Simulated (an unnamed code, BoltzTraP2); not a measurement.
# SiC (Moissanite 3C): deformation potentials from strained cells

Wanted: volume and shear deformation potentials of SiC (Moissanite 3C), with elastic constants from the same runs.

Program: the unnamed code. Level of theory: DFT LDA, scalar-relativistic, plane waves, PAW. Results are calculated unless marked as measured.

**1. Starting point**

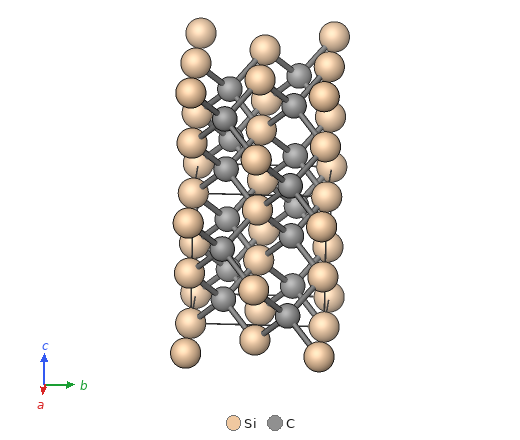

Start, viewed slightly off an axis; silicon light orange, carbon grey. 2×1×2 cells are drawn. This picture shows the conventional cell, with its axes. Bonds to atoms that aren't drawn are left out. Some periodic images of atoms are drawn too.

**2. The cell as tabulated**

The cell keeps its given size, so that the results do not carry the functional's error in volume. Symmetry or small forces leave the ions in place.

The input, input.yaml:

```yaml
crystal:
  lattice:
    - [0.0, 2.179, 2.179]
    - [2.179, 0.0, 2.179]
    - [2.179, 2.179, 0.0]
  atoms:
    - { symbol: Si, position: [0.0, 0.0, 0.0] }
    - { symbol: C, position: [0.75, 0.75, 0.75] }
kpoints:
  mp_grid: { grid: [10, 10, 10] }
hamiltonian:
  xc: lda
scf:
  occupations: { method: gaussian, width: 0.02 }
output:
  forces: true
  stress: true
  eigenvalues: true
  populations: true
```

Command:

```
$ dft run input.yaml --threads 4 --pin off --max-ram 9216MiB --backend cpu --events-out ev --progress --plain --runs-dir out
```

Numbers of over 12 decimals in the logs are rounded to 6 here.

The log of the run:

```text
Engine: dft, aarch64-unknown-linux-gnu
Pseudopotentials: kind: paw
Pseudopotential: Si, paw, valence charge 4, recommended cutoff 420 eV (normal), Si.paw
Pseudopotential: C, paw, valence charge 4, recommended cutoff 420 eV (normal), C.paw
Functional definition: SPW92
  exchange = slater_x
  correlation = pw_c
Crystal: 2 atoms, lattice volume = 20.692 Å³
Basis set: ecut = 420 eV, 411 PW (Γ)
[...]
k-point 1: bands = ["-5.8787", "8.2459", "9.1096", "9.1096", "15.7288", "16.6851", "16.6851", "16.7355"]
  k-point 2: bands = ["-5.2987", "6.1356", "8.8015", "8.8015", "15.3977", "17.0450", "17.0450", "17.9331"]
  k-point 46: bands = ["-0.7549", "2.0945", "4.4221", "4.6509", "13.8663", "17.1709", "19.1833", "20.2908"]
--- Löwdin populations: 2 sites ---
  site symbol       q [e]
     0     Si      2.9707
     1      C      4.9535
  spilling = 0.009477 (of n_electrons = 8.000000)
[key lines of the parts left out:]
SCF converged after 6 iterations
Free energy (F): -852.194827 eV
Fermi energy:    9.902578 eV
P = ⅓ Tr σ = -4.4241 GPa (-44.241 kbar)
```

Run time: 0.6 s. Hardware: 4 threads of Arm Neoverse V1, shared host; peak memory 0.27 GiB; 1.6 s of CPU time.

Numbers from this step:

```
free energy                         : -852.1948 eV
pressure                            : -4.424 GPa
energy per atom                     : -426.0974 eV
volume per atom                     : 10.35 Å³
VBM k                               : 0, 0, 0
CBM k                               : 0, -0.5, -0.5
gap on the ground-state mesh        : 1.317 eV
direct gap on the ground-state mesh : 4.510 eV
```

At this level the gap is 1.32 eV on the k-mesh of the self-consistent run, which can miss the band edges.

**3. Curvature at the band edges**

Central differences along 13 directions give the curvature at each extremum. Two step lengths are used, which the caption names.

input.yaml, the sections that differ from step 2:

```yaml
scf:
  occupations: { method: gaussian, width: 0.01 }
  n_extra_bands: 8
output:
  eigenvalues: true
  eigenstates:
    kpoints:
      - [0.0, -0.5, -0.5]
      - [0.0, -0.497225611, -0.497225611]
      - [0.002774389, -0.5, -0.497225611]
      - [0.002774389, -0.497225611, -0.5]
      - [0.001961789, -0.498038211, -0.496076421]
      - [-0.001961789, -0.498038211, -0.5]
      - [0.001961789, -0.496076421, -0.498038211]
      - [-0.001961789, -0.5, -0.498038211]
      [... 98 more points cut here ...]
checkpoint:
  read: start.run
  write: ck
  compress: false
  write_wavefunctions: false
  write_every: 100000
# crystal, kpoints, hamiltonian: as in step 2
```

The log of the run:

```text
[...]
Crystal: 2 atoms, lattice volume = 20.692 Å³
Basis set: ecut = 420 eV, 411 PW (Γ)
Bands: 12, of which v1, the nominal top of the filled ones, is band 4 counted from 1 (3 counted from 0)
Symmetry: 24 space group operations
[...]
k-points: 47 of 1000 (time reversal used)
[...]
Fermi energy:    9.902580 eV
[...]
--- Band table (eV; the first three rows and the last of 47) ---
  k-point 0: bands = [-6.0747, 9.2440, 9.2440, 9.2440, 15.5111, 16.4432, 16.4432, 16.4432, ... 4 higher]
  k-point 1: bands = [-5.8787, 8.2459, 9.1096, 9.1096, 15.7288, 16.6851, 16.6851, 16.7355, ... 4 higher]
  k-point 2: bands = [-5.2987, 6.1356, 8.8015, 8.8015, 15.3977, 17.0450, 17.0450, 17.9332, ... 4 higher]
  k-point 46: bands = [-0.7549, 2.0945, 4.4221, 4.6509, 13.8663, 17.1709, 19.1833, 20.2908, ... 4 higher]
[key lines of the parts left out:]
SCF converged after 2 iterations
Free energy (F): -852.194827 eV
```

Wall time 1.1 s (4 threads); peak memory 0.26 GiB; 3.4 s of CPU time.

This step gave:

| Quantity | Value |
| --- | --- |
| gap | 1.317 eV |
| least direct gap at the extrema | 4.51 eV |

Principal masses from central differences at 0.008 and 0.03 1/Å; none where several bands meet, where no mass tensor could be fitted or where the gap at the point is too small for a parabola. Band extrema:

| band | point | k1 | k2 | k3 | valleys in the zone | degeneracy | E - E_VBM (eV) | direct gap there (eV) | m1 (m_e) | m2 (m_e) | m3 (m_e) | DOS mass of one valley (m_e) | conductivity mass (m_e) | non-parabolicity (1/eV) |
| --- | --- | --- | --- | --- | --- | --- | --- | --- | --- | --- | --- | --- | --- | --- |
| conduction | X | 0 | -0.5 | -0.5 | 3 | 1 | 1.317 | 4.51 | 0.223 | 0.223 | 0.658 | 0.32 | 0.286 | - |
| valence | Γ | 0 | 0 | 0 | 1 | 3 | 0 | 6.267 | - | - | - | - | - | - |

The refined gap is 1.317 eV, within a few meV of the value on the ground-state mesh. The valence top is threefold here, which spin–orbit coupling would split.

**4. Strained cell: uniform, +0.5 %**

Uniform scaling of the cell gives the volume potentials and the stiffness against it.

The cell differs from the one that the last finished run ended in (a 3.082 → 3.097 Å, b 3.082 → 3.097 Å, c 3.082 → 3.097 Å).

The input, input.yaml:

```yaml
crystal:
  lattice:
    - [0.0, 2.189895, 2.189895]
    - [2.189895, 0.0, 2.189895]
    - [2.189895, 2.189895, 0.0]
  atoms:
    - { symbol: Si, position: [0.0, 0.0, 0.0] }
    - { symbol: C, position: [0.75, 0.75, 0.75] }
kpoints:
  mp_grid: { grid: [8, 8, 8] }
hamiltonian:
  xc: lda
scf:
  occupations: { method: gaussian, width: 0.01 }
  n_extra_bands: 8
output:
  forces: true
  stress: true
  eigenvalues: true
  eigenstates:
    kpoints: [[0.0, 0.5, 0.5], [0.5, 0.0, 0.5], [0.5, 0.5, 0.0], [0.0, 0.0, 0.0]]
  write_potential: true
  volumetric_format: npy
```

The log of the run:

```text
[...]
Crystal: 2 atoms, lattice volume = 21.004 Å³
Basis set: ecut = 420 eV, 411 PW (Γ)
Bands: 12, of which v1, the nominal top of the filled ones, is band 4 counted from 1 (3 counted from 0)
Symmetry: 24 space group operations
[...]
k-points: 29 of 512 (time reversal used)
[...]
--- Band table (eV; the first three rows and the last of 29) ---
  k-point 0: bands = [-6.1443, 9.0585, 9.0585, 9.0585, 15.1498, 16.1553, 16.1553, 16.1553, ... 4 higher]
  k-point 1: bands = [-5.8421, 7.5918, 8.8571, 8.8571, 15.3606, 16.5023, 16.5023, 16.6750, ... 4 higher]
  k-point 2: bands = [-4.9576, 4.8129, 8.4521, 8.4521, 14.8609, 16.7694, 16.7694, 18.1691, ... 4 higher]
  k-point 28: bands = [-0.8766, 2.0437, 4.1077, 4.4068, 14.1750, 18.2252, 18.3000, 18.6108, ... 4 higher]
[key lines of the parts left out:]
SCF converged after 6 iterations
Free energy (F): -852.182205 eV
Fermi energy:    9.722649 eV
P = ⅓ Tr σ = -7.5006 GPa (-75.006 kbar)
```

Run time: 0.52 s. Hardware: 4 threads; peak memory 0.26 GiB; 1.5 s of CPU time.

From the run's Fermi level; bands 1 to 4 are filled. Levels at the listed points:

| k1 | k2 | k3 | band 2 (eV) | band 3 (eV) | band 4 (eV) | band 5 (eV) | band 6 (eV) | band 7 (eV) |
| --- | --- | --- | --- | --- | --- | --- | --- | --- |
| 0 | 0.5 | 0.5 | -8.435 | -3.828 | -3.828 | 0.6641 | 3.474 | 12.99 |
| 0.5 | 0 | 0.5 | -8.435 | -3.828 | -3.828 | 0.6641 | 3.474 | 12.99 |
| 0.5 | 0.5 | 0 | -8.435 | -3.828 | -3.828 | 0.6641 | 3.474 | 12.99 |
| 0 | 0 | 0 | -0.6641 | -0.6641 | -0.6641 | 5.427 | 6.433 | 6.433 |

The pressure is -7.50 GPa.

The run ends at a pressure of -7.50 GPa.

**5. Strained cell: uniform, -0.5 %**

The same strain reversed: the difference of the two runs gives the linear term.

The cell differs from the one that the last finished run ended in (a 3.097 → 3.066 Å, b 3.097 → 3.066 Å, c 3.097 → 3.066 Å).

input.yaml: that of step 4 with these lines changed.

```diff
@@ -2,5 +2,5 @@
   lattice:
-    - [0.0, 2.189895, 2.189895]
-    - [2.189895, 0.0, 2.189895]
-    - [2.189895, 2.189895, 0.0]
+    - [0.0, 2.168105, 2.168105]
+    - [2.168105, 0.0, 2.168105]
+    - [2.168105, 2.168105, 0.0]
   atoms:
```

The log of the run:

```text
[...]
Crystal: 2 atoms, lattice volume = 20.383 Å³
Basis set: ecut = 420 eV, 411 PW (Γ)
Bands: 12, of which v1, the nominal top of the filled ones, is band 4 counted from 1 (3 counted from 0)
Symmetry: 24 space group operations
[...]
k-points: 29 of 512 (time reversal used)
[...]
--- Band table (eV; the first three rows and the last of 29) ---
  k-point 0: bands = [-6.0027, 9.4345, 9.4345, 9.4345, 15.8782, 16.7366, 16.7366, 16.7366, ... 4 higher]
  k-point 1: bands = [-5.6933, 7.9601, 9.2324, 9.2324, 16.0201, 17.0891, 17.0891, 17.3215, ... 4 higher]
  k-point 2: bands = [-4.7868, 5.1369, 8.8242, 8.8242, 15.5018, 17.3316, 17.3316, 18.8112, ... 4 higher]
  k-point 28: bands = [-0.5777, 2.3779, 4.3485, 4.6681, 14.5946, 18.9199, 18.9273, 19.1235, ... 4 higher]
[key lines of the parts left out:]
SCF converged after 6 iterations
Free energy (F): -852.199089 eV
Fermi energy:    10.086392 eV
P = ⅓ Tr σ = -1.1321 GPa (-11.321 kbar)
```

Wall time 0.51 s (4 threads); peak memory 0.26 GiB; 1.5 s of CPU time.

From the run's Fermi level; bands 1 to 4 are filled. Levels at the listed points:

| k1 | k2 | k3 | band 2 (eV) | band 3 (eV) | band 4 (eV) | band 5 (eV) | band 6 (eV) | band 7 (eV) |
| --- | --- | --- | --- | --- | --- | --- | --- | --- |
| 0 | 0.5 | 0.5 | -8.518 | -3.874 | -3.874 | 0.6519 | 3.592 | 13.34 |
| 0.5 | 0 | 0.5 | -8.518 | -3.874 | -3.874 | 0.6519 | 3.592 | 13.34 |
| 0.5 | 0.5 | 0 | -8.518 | -3.874 | -3.874 | 0.6519 | 3.592 | 13.34 |
| 0 | 0 | 0 | -0.6519 | -0.6519 | -0.6519 | 5.792 | 6.65 | 6.65 |

The pressure is -1.13 GPa.

The run ends at a pressure of -1.13 GPa.

**6. Strained cell: along z, +0.5 %**

A stretch along z lowers the symmetry: it can split degenerate edges and shift valleys on the z axis against those on x and y.

The cell differs from the one that the last finished run ended in (a 3.066 → 3.089 Å, b 3.066 → 3.089 Å, c 3.066 → 3.082 Å).

input.yaml: that of step 5 with these lines changed.

```diff
@@ -2,5 +2,5 @@
   lattice:
-    - [0.0, 2.168105, 2.168105]
-    - [2.168105, 0.0, 2.168105]
-    - [2.168105, 2.168105, 0.0]
+    - [0.0, 2.179, 2.189895]
+    - [2.179, 0.0, 2.189895]
+    - [2.179, 2.179, 0.0]
   atoms:
```

The log of the run:

```text
[...]
Crystal: 2 atoms, lattice volume = 20.795 Å³
Basis set: ecut = 420 eV, 411 PW (Γ)
Bands: 12, of which v1, the nominal top of the filled ones, is band 4 counted from 1 (3 counted from 0)
Symmetry: 8 space group operations
[...]
k-points: 59 of 512 (time reversal used)
[...]
--- Band table (eV; the first three rows and the last of 59) ---
  k-point 0: bands = [-6.0977, 9.1601, 9.1940, 9.1940, 15.3907, 16.3427, 16.3427, 16.3557, ... 4 higher]
  k-point 1: bands = [-5.7931, 7.7133, 8.9663, 8.9958, 15.5791, 16.6946, 16.6954, 16.8893, ... 4 higher]
  k-point 2: bands = [-4.9013, 4.9199, 8.5532, 8.5968, 15.0718, 16.9347, 16.9757, 18.3815, ... 4 higher]
  k-point 58: bands = [-1.0449, 1.3389, 6.0346, 6.0346, 10.5335, 13.4133, 22.9595, 22.9595, ... 4 higher]
[key lines of the parts left out:]
SCF converged after 6 iterations
Free energy (F): -852.190239 eV
Fermi energy:    9.840950 eV
P = ⅓ Tr σ = -5.4744 GPa (-54.744 kbar)
```

Elapsed: 0.73 s, on 4 threads; peak memory 0.28 GiB.

From the run's Fermi level; bands 1 to 4 are filled. Levels at the listed points:

| k1 | k2 | k3 | band 2 (eV) | band 3 (eV) | band 4 (eV) | band 5 (eV) | band 6 (eV) | band 7 (eV) |
| --- | --- | --- | --- | --- | --- | --- | --- | --- |
| 0 | 0.5 | 0.5 | -8.44 | -3.863 | -3.855 | 0.6469 | 3.486 | 13.02 |
| 0.5 | 0 | 0.5 | -8.44 | -3.863 | -3.855 | 0.6469 | 3.486 | 13.02 |
| 0.5 | 0.5 | 0 | -8.502 | -3.806 | -3.806 | 0.6926 | 3.572 | 13.12 |
| 0 | 0 | 0 | -0.6809 | -0.6469 | -0.6469 | 5.55 | 6.502 | 6.502 |

The run ends at a pressure of -5.47 GPa.

**7. Strained cell: along z, -0.5 %**

The same strain reversed: the difference of the two runs gives the linear term.

The cell differs from the one that the last finished run ended in (a 3.089 → 3.074 Å, b 3.089 → 3.074 Å, γ 59.8 → 60.2°).

input.yaml: that of step 6 with these lines changed.

```diff
@@ -2,4 +2,4 @@
   lattice:
-    - [0.0, 2.179, 2.189895]
-    - [2.179, 0.0, 2.189895]
+    - [0.0, 2.179, 2.168105]
+    - [2.179, 0.0, 2.168105]
     - [2.179, 2.179, 0.0]
```

The log of the run:

```text
[...]
Crystal: 2 atoms, lattice volume = 20.589 Å³
Basis set: ecut = 420 eV, 411 PW (Γ)
Bands: 12, of which v1, the nominal top of the filled ones, is band 4 counted from 1 (3 counted from 0)
Symmetry: 8 space group operations
[...]
k-points: 59 of 512 (time reversal used)
[...]
--- Band table (eV; the first three rows and the last of 59) ---
  k-point 0: bands = [-6.0505, 9.2968, 9.2968, 9.3305, 15.6335, 16.5321, 16.5452, 16.5452, ... 4 higher]
  k-point 1: bands = [-5.7435, 7.8363, 9.0913, 9.1209, 15.7991, 16.8897, 16.8916, 17.1047, ... 4 higher]
  k-point 2: bands = [-4.8443, 5.0279, 8.6773, 8.7208, 15.2854, 17.1211, 17.1641, 18.5955, ... 4 higher]
  k-point 58: bands = [-0.8978, 1.5161, 6.0692, 6.0692, 10.5894, 13.4585, 23.1726, 23.1726, ... 4 higher]
[key lines of the parts left out:]
SCF converged after 6 iterations
Free energy (F): -852.195940 eV
Fermi energy:    9.959967 eV
P = ⅓ Tr σ = -3.3519 GPa (-33.519 kbar)
```

Run time: 0.72 s. Hardware: 4 threads; peak memory 0.27 GiB; 2.2 s of CPU time.

From the run's Fermi level; bands 1 to 4 are filled. Levels at the listed points:

| k1 | k2 | k3 | band 2 (eV) | band 3 (eV) | band 4 (eV) | band 5 (eV) | band 6 (eV) | band 7 (eV) |
| --- | --- | --- | --- | --- | --- | --- | --- | --- |
| 0 | 0.5 | 0.5 | -8.507 | -3.84 | -3.832 | 0.6757 | 3.586 | 13.16 |
| 0.5 | 0 | 0.5 | -8.507 | -3.84 | -3.832 | 0.6757 | 3.586 | 13.16 |
| 0.5 | 0.5 | 0 | -8.444 | -3.891 | -3.891 | 0.6295 | 3.498 | 13.21 |
| 0 | 0 | 0 | -0.6632 | -0.6632 | -0.6295 | 5.673 | 6.572 | 6.585 |

The run ends at a pressure of -3.35 GPa.

**8. Strained cell: shear along [111], +0.5 %**

A shear along [111] gives the trigonal potential and C44. The ions follow it, since the sublattices can shift against each other.

The cell differs from the one that the last finished run ended in (a 3.074 → 3.097 Å, b 3.074 → 3.097 Å, c 3.082 → 3.097 Å, α 59.9 → 59.3°, β 59.9 → 59.3°, γ 60.2 → 59.3°).

input.yaml, the sections that differ from step 7:

```yaml
crystal:
  lattice:
    - [0.02179, 2.189895, 2.189895]
    - [2.189895, 0.02179, 2.189895]
    - [2.189895, 2.189895, 0.02179]
  atoms:
    - { symbol: Si, position: [0.0, 0.0, 0.0] }
    - { symbol: C, position: [0.75, 0.75, 0.75] }
relax:
  adjacent_minimum: "off"
  f_tol: 0.002
  max_steps: 30
# kpoints, hamiltonian, scf, output: as in step 7
```

The log of the run:

```text
[...]
k-point 64: bands = [-2.5644, 0.6449, 8.2879, 8.2879, 14.8425, 16.5195, 16.5195, 19.2196, ... 4 higher]
--- Relaxed structure (4 steps of the walk, 4 accepted, 0 SCFs on fresh bases) ---
  F+E_penalty+E_count = -852.18904246 eV   max|allowed force component| = 5.137e-4 eV/Å
  atoms:
    - { symbol: Si, position: [-0.00044205, -0.00044205, -0.00044205] }
    - { symbol: C, position: [0.750442, 0.750442, 0.750442] }
[key lines of the parts left out:]
SCF converged after 3 iterations
Free energy (F): -852.189042 eV
Fermi energy:    9.925642 eV
P = ⅓ Tr σ = -4.3770 GPa (-43.770 kbar)
```

Elapsed: 2.1 s, on 4 threads; peak memory 0.29 GiB; 7.2 s of CPU time.

[end of part 1 of 2]

[Launcher and loader lines and one remark on files are left out of these logs.]

[Logs are printed without paths, hosts, clocks, repeated set-up lines and the standing remarks that a program may print on its own settings, such as how far it seeks lower states.]

[Hosts, paths, dates, database ids (printed as entryN), source tags and the programs' standing remarks are cut or masked in the printed files.]
